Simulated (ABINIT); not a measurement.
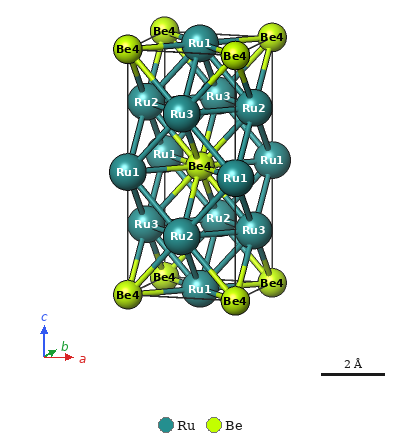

Figure 1. The structure as given in the input (ball-and-stick view of the cell 2 times as large as that of the calculation, set on its symmetry axes, seen slightly off an axis; atoms are numbered from 1 in the order of the input). An atom can appear more than once, as a periodic image.

Run report: BeRu3, positron calculation (part 1 of 2)

System: BeRu3 (4 atoms in the cell).
Method: Kohn-Sham DFT of a periodic cell, PBE, JTH PAW PBE v2.0, no spin polarisation (ABINIT 10.8.3).

The structure derives from a Materials Project entry.

## Input
```
# Datasets
ndtset 2

# Pseudopotentials
pp_dirpath "./"
pseudos "Ru.GGA_PBE-JTH.xml, Be.GGA_PBE-JTH.xml"

# Structure
acell 4.706471885 4.706471885 4.706471885 Angstrom
rprim
    -0.3836761473     0.3836761473     0.8399912071
     0.3836761473    -0.3836761473     0.8399912071
     0.3836761473     0.3836761473    -0.8399912071
ntypat 2
znucl 44 4
natom 4
typat 1 1 1 2
xred
            1/2            1/2            0.0
            1/4            3/4            1/2
            3/4            1/4            1/2
            0.0            0.0            0.0

# Plane-wave basis
ecut 19.0
pawecutdg 38.0

# Exchange and correlation
ixc 11

# SCF cycle
nstep 80
nline 8

# Output
iomode 3
prteig 0
prtebands 0
prtwf 0

# Dataset 1: electrons
kptopt1 1
ngkpt1 7 7 7
nshiftk1 1
shiftk1 0.0 0.0 0.0
nband1 32
occopt1 7
tsmear1 0.00499791
tolvrs1 1.0e-10
prtden1 1

# Dataset 2: positron in the electrons' density
positron2 1
ixcpositron2 3
getden2 1
kptopt2 0
nkpt2 1
kpt2 0.0 0.0 0.0
nband2 1
occopt2 2
occ2 1.0
posocc2 1.0
toldfe2 1.0e-7
nline2 10
nnsclo2 2
optforces2 0
optstress2 0
prtden2 0
```

Hardware: 1 thread of Intel Xeon (Granite Rapids), 32 GiB of memory available, shared host.

Command:
```bash
abinit run.abi > log 2>&1
```

## The program's output
```
.Version 10.8.3 of ABINIT
 DATASET    1 : space group I4/m m m (#139); Bravais tI (body-center tetrag.)
================================================================================
 Values of the parameters that define the memory need for DATASET  1.
     intxc =       0    ionmov =       0      iscf =      17    lmnmax =      18
     lnmax =       6     mgfft =      36  mpssoang =       3    mqgrid =    3001
     natom =       4  nloc_mem =       2    nspden =       1   nspinor =       1
    nsppol =       1      nsym =      16    n1xccc =       1    ntypat =       2
    occopt =       7   xclevel =       2
       mpw =        1389          nfft =       46656          nkpt =          40
 PAW method is used; the additional fine FFT grid is defined by:
   mgfftf=        50    nfftf =    125000
================================================================================
================================================================================

 DATASET    2 : space group I4/m m m (#139); Bravais tI (body-center tetrag.)
================================================================================
 Values of the parameters that define the memory need for DATASET  2.
     intxc =       0    ionmov =       0      iscf =      17    lmnmax =      18
     lnmax =       6     mgfft =      36  mpssoang =       3    mqgrid =    3001
     natom =       4  nloc_mem =       2    nspden =       1   nspinor =       1
    nsppol =       1      nsym =      16    n1xccc =       1    ntypat =       2
    occopt =       2   xclevel =       2
       mpw =         682          nfft =       46656          nkpt =           1
 PAW method is used; the additional fine FFT grid is defined by:
   mgfftf=        50    nfftf =    125000
================================================================================
================================================================================

--------------------------------------------------------------------------------
------------- Echo of variables that govern the present computation ------------
--------------------------------------------------------------------------------
 -outvars: echo values of preprocessed input variables --------
            acell      8.8939428819E+00  8.8939428819E+00  8.8939428819E+00 Bohr
              amu      1.01070000E+02  9.01218200E+00
             ecut      1.90000000E+01 Hartree
           getden1          0
           getden2          1
              ixc          11
      ixcpositron1          1
      ixcpositron2          3
           jdtset        1    2
           kptopt1          1
           kptopt2          0
         kptrlatt        7    0    0      0    7    0      0    0    7
          kptrlen1     4.77735123E+01
          kptrlen2     3.00000000E+01
            natom           4
            nband1         32
            nband2          1
           ndtset           2
            ngfft          36      36      36
          ngfftdg          50      50      50
             nkpt1         40
             nkpt2          1
            nline1          8
            nline2         10
           nnsclo1          0
           nnsclo2          2
            nstep          80
             nsym          16
           ntypat           2
           occopt1          7
           occopt2          2
        optforces1          2
        optforces2          0
        optstress1          1
        optstress2          0
        pawecutdg      3.80000000E+01 Hartree
         positron1          0
         positron2          1
           prtden1          1
           prtden2          0
        prtebands           0
           prteig           0
            prtwf           0
            rprim     -3.8367614730E-01  3.8367614730E-01  8.3999120710E-01
                       3.8367614730E-01 -3.8367614730E-01  8.3999120710E-01
                       3.8367614730E-01  3.8367614730E-01 -8.3999120710E-01
           shiftk1     0.00000000E+00  0.00000000E+00  0.00000000E+00
           shiftk2     5.00000000E-01  5.00000000E-01  5.00000000E-01
          spgroup         139
           toldfe1     0.00000000E+00 Hartree
           toldfe2     1.00000000E-07 Hartree
           tolvrs1     1.00000000E-10
           tolvrs2     0.00000000E+00
           tsmear1     4.99791000E-03 Hartree
           tsmear2     1.00000000E-02 Hartree
            typat      1  1  1  2
           useylm           1
           xangst     -5.0801666219E-17 -1.6279520859E-17  3.9533949999E+00
                       1.8057610002E+00  2.5226296198E-16  1.9766974999E+00
                       1.3476201733E-16  1.8057610002E+00  1.9766974999E+00
                       0.0000000000E+00  0.0000000000E+00  0.0000000000E+00
            xcart     -9.6001235894E-17 -3.0763835884E-17  7.4708338173E+00
                       3.4123937392E+00  4.7670790986E-16  3.7354169086E+00
                       2.5466330493E-16  3.4123937392E+00  3.7354169086E+00
                       0.0000000000E+00  0.0000000000E+00  0.0000000000E+00
             xred      5.0000000000E-01  5.0000000000E-01 -1.8574215267E-17
                       2.5000000000E-01  7.5000000000E-01  5.0000000000E-01
                       7.5000000000E-01  2.5000000000E-01  5.0000000000E-01
                       0.0000000000E+00  0.0000000000E+00  0.0000000000E+00
            znucl       44.00000    4.00000

================================================================================

 chkinp: Checking input parameters for consistency, jdtset=   1.

 chkinp: Checking input parameters for consistency, jdtset=   2.

================================================================================
== DATASET  1 ==================================================================

--- !DatasetInfo
iteration_state: {dtset: 1, }
dimensions: {natom: 4, nkpt: 40, mband: 32, nsppol: 1, nspinor: 1, nspden: 1, mpw: 1389, }
cutoff_energies: {ecut:  19.0, pawecutdg:  38.0, }
electrons: {nelect:   5.20000000E+01, charge:   0.00000000E+00, occopt:   7.00000000E+00, tsmear:   4.99791000E-03, }
meta: {optdriver: 0, ionmov: 0, optcell: 0, iscf: 17, paral_kgb: 0, }
...

 Exchange-correlation functional for the present dataset will be:
  GGA: Perdew-Burke-Ernzerhof functional - ixc=11
  J.P.Perdew, K.Burke, M.Ernzerhof, PRL 77, 3865 (1996)

 Real(R)+Recip(G) space primitive vectors, cartesian coordinates (Bohr,Bohr^-1):
 R(1)= -3.4123937  3.4123937  7.4708338  G(1)=  0.0000000  0.1465247  0.0669269
 R(2)=  3.4123937 -3.4123937  7.4708338  G(2)=  0.1465247  0.0000000  0.0669269
 R(3)=  3.4123937  3.4123937 -7.4708338  G(3)=  0.1465247  0.1465247  0.0000000
 Unit cell volume ucvol=  3.4797444E+02 bohr^3
 Angles (23,13,12)=  1.34876843E+02  1.34876843E+02  6.57216178E+01 degrees

 Coarse grid specifications (used for wave-functions):

 getcut: wavevector=  0.0000  0.0000  0.0000  ngfft=  36  36  36
         ecut(hartree)=     19.000   => boxcut(ratio)=   2.06422

 Fine grid specifications (used for densities):

 getcut: wavevector=  0.0000  0.0000  0.0000  ngfft=  50  50  50
         ecut(hartree)=     38.000   => boxcut(ratio)=   2.02692

--- Pseudopotential description ------------------------------------------------
- pspini: atom type   1  psp file is ./Ru.GGA_PBE-JTH.xml
 Pseudopotential format is: paw10
 basis_size (lnmax)=  6 (lmn_size= 18), orbitals=   0   0   1   1   2   2
 Spheres core radius: rc_sph= 2.21046734
 Shapefunction is SIN type: shapef(r)=[sin(pi*r/rshp)/(pi*r/rshp)]**2
 Radius for shape functions =  2.00219127
 Compensation charge density is not taken into account in XC energy/potential

- pspini: atom type   2  psp file is ./Be.GGA_PBE-JTH.xml
 Pseudopotential format is: paw10
 basis_size (lnmax)=  4 (lmn_size=  8), orbitals=   0   0   1   1
 Spheres core radius: rc_sph= 1.60727588
 Shapefunction is SIN type: shapef(r)=[sin(pi*r/rshp)/(pi*r/rshp)]**2
 Radius for shape functions =  1.40108027
 Compensation charge density is not taken into account in XC energy/potential

   5.22526569E+03                                ecore*ucvol(ha*bohr**3)
--------------------------------------------------------------------------------

================================================================================

--- !BeginCycle
iteration_state: {dtset: 1, }
solver: {iscf: 17, nstep: 80, nline: 8, wfoptalg: 10, }
tolerances: {tolvrs: 1.00E-10, }
...

     iter   Etot(hartree)      deltaE(h)  residm     nres2
 ETOT  1  -300.11422401172    -3.001E+02 4.457E+00 2.991E+01
 ETOT  2  -301.84145296667    -1.727E+00 2.972E-02 4.211E+00
 ETOT  3  -301.85610019963    -1.465E-02 1.934E-02 2.749E+01
 ETOT  4  -301.83408090976     2.202E-02 4.022E-03 6.677E-01
 ETOT  5  -301.83468629228    -6.054E-04 2.934E-04 4.012E-02
 ETOT  6  -301.83469682592    -1.053E-05 4.489E-05 1.124E-02
 ETOT  7  -301.83469982087    -2.995E-06 1.327E-05 1.017E-03
 ETOT  8  -301.83470146209    -1.641E-06 9.962E-07 1.308E-03
 ETOT  9  -301.83469981189     1.650E-06 4.841E-07 3.332E-05
 ETOT 10  -301.83469985419    -4.230E-08 1.263E-07 1.361E-05
 ETOT 11  -301.83469983893     1.527E-08 3.159E-08 1.928E-06
 ETOT 12  -301.83469983721     1.713E-09 1.119E-08 6.179E-07
 ETOT 13  -301.83469983691     3.012E-10 1.957E-09 7.428E-08
 ETOT 14  -301.83469983684     6.838E-11 6.395E-10 2.708E-09
 ETOT 15  -301.83469983687    -3.172E-11 4.385E-10 2.514E-10
 ETOT 16  -301.83469983687     3.638E-12 6.607E-11 4.285E-10
 ETOT 17  -301.83469983687     1.705E-13 2.815E-11 3.648E-11

 At SCF step   17       nres2   =  3.65E-11 < tolvrs=  1.00E-10 =>converged.

 Cartesian components of stress tensor (hartree/bohr^3)
  sigma(1 1)=  8.21366251E-05  sigma(3 2)=  0.00000000E+00
  sigma(2 2)=  8.21366251E-05  sigma(3 1)=  0.00000000E+00
  sigma(3 3)=  7.73313555E-05  sigma(2 1)=  0.00000000E+00

--- !ResultsGS
iteration_state: {dtset: 1, }
comment   : Summary of ground state results
lattice_vectors:
- [ -3.4123937,   3.4123937,   7.4708338, ]
- [  3.4123937,  -3.4123937,   7.4708338, ]
- [  3.4123937,   3.4123937,  -7.4708338, ]
lattice_lengths: [   8.89394,    8.89394,    8.89394, ]
lattice_angles: [134.877, 134.877,  65.722, ] # degrees, (23, 13, 12)
lattice_volume:   3.4797444E+02
convergence: {deltae:  1.705E-13, res2:  3.648E-11, residm:  2.815E-11, diffor: null, }
etotal    :  -3.01834700E+02
entropy   :   0.00000000E+00
fermie    :   4.45990308E-01
cartesian_stress_tensor: # hartree/bohr^3
- [  8.21366251E-05,   0.00000000E+00,   0.00000000E+00, ]
- [  0.00000000E+00,   8.21366251E-05,   0.00000000E+00, ]
- [  0.00000000E+00,   0.00000000E+00,   7.73313555E-05, ]
pressure_GPa:  -2.3694E+00
xred      :
- [  5.0000E-01,   5.0000E-01,  -1.8574E-17, Ru]
- [  2.5000E-01,   7.5000E-01,   5.0000E-01, Ru]
- [  7.5000E-01,   2.5000E-01,   5.0000E-01, Ru]
- [  0.0000E+00,   0.0000E+00,   0.0000E+00, Be]
cartesian_forces: # hartree/bohr
- [ -8.09113303E-31,  -2.31175229E-31,  -5.80756457E-31, ]
- [  5.77938073E-31,   2.31175229E-31,  -1.58388125E-31, ]
- [  1.15587615E-31,  -6.93525688E-31,   8.97532706E-31, ]
- [  1.15587615E-31,   6.93525688E-31,  -1.58388125E-31, ]
force_length_stats: {min:   6.42293703E-31, max:   1.14013303E-30, mean:   8.81394680E-31, }
...

 Integrated electronic density in atomic spheres:
 ------------------------------------------------
 Atom  Sphere_radius  Integrated_density
    1        2.21047         13.70803792
    2        2.21047         13.75692676
    3        2.21047         13.75692676
    4        1.60728          2.50942751

================================================================================

 ----iterations are completed or convergence reached----

 Mean square residual over all n,k,spin=   51.753E-15; max=  28.145E-12
 reduced coordinates (array xred) for    4 atoms
       0.500000000000      0.500000000000     -0.000000000000
       0.250000000000      0.750000000000      0.500000000000
       0.750000000000      0.250000000000      0.500000000000
       0.000000000000      0.000000000000      0.000000000000
 rms dE/dt=  5.6152E-30; max dE/dt=  1.2622E-29; dE/dt below (all hartree)
    1       0.000000000000      0.000000000000      0.000000000000
    2       0.000000000000     -0.000000000000      0.000000000000
    3      -0.000000000000     -0.000000000000      0.000000000000
    4       0.000000000000      0.000000000000      0.000000000000

 cartesian coordinates (angstrom) at end:
    1     -0.00000000000000    -0.00000000000000     3.95339499986336
    2      1.80576100021257     0.00000000000000     1.97669749993168
    3      0.00000000000000     1.80576100021257     1.97669749993168
    4      0.00000000000000     0.00000000000000     0.00000000000000

 cartesian forces (hartree/bohr) at end:
    1     -0.00000000000000    -0.00000000000000    -0.00000000000000
    2      0.00000000000000     0.00000000000000    -0.00000000000000
    3      0.00000000000000    -0.00000000000000     0.00000000000000
    4      0.00000000000000     0.00000000000000    -0.00000000000000
 frms,max,avg= 5.2259402E-31 8.9753271E-31   0.000E+00  0.000E+00  0.000E+00 h/b
```

Run time: the ABINIT run behind this (4 atoms in its input) took 1.8 min of wall time on one thread of Intel Xeon 6975P-C (Granite Rapids). The machine was shared with other jobs, which can slow a run.
